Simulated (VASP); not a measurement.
# The band structure of PbSe, by element

Clausthalite (PbSe) (space group Fm3̄m, No. 225), with a = 6.121 Å. An LDA calculation by VASP (a plane-wave cutoff of 350 eV and 6 × 6 × 6 k-points). The size of the dots shows how much of each state lies on each element, as shares of the weight projected on atoms.

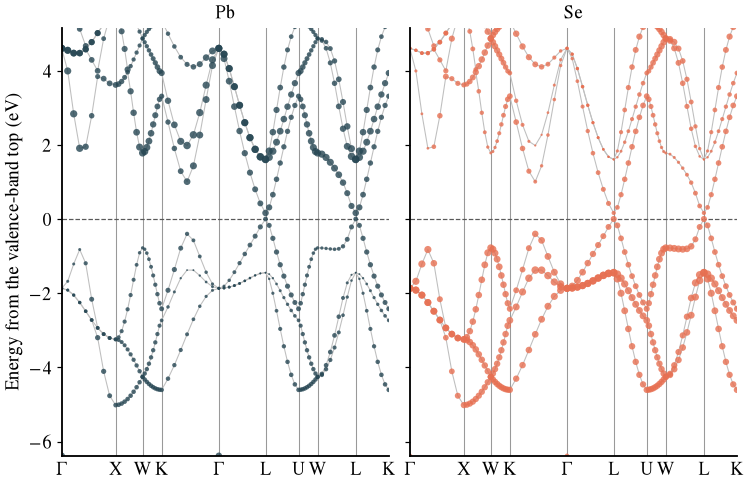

At the valence-band top, at L, 62 % of the weight lies on Se and 38 % on Pb. At the conduction-band bottom, at L, 70 % of the weight lies on Pb and 30 % on Se. Both band edges lie at L on this path. The smallest gap on the path, 0.16 eV, is a vertical one to within 0.01 eV. The run leaves out spin–orbit coupling, which for Pb splits and shifts bands noticeably.

The run (VASP, SCF and bands, LDA, PbSe, 2 atoms, k-mesh 6×6×6, cutoff 350 eV) took 22 s on 4 MPI ranks of AMD EPYC 7R43 (Zen 3), shared host.
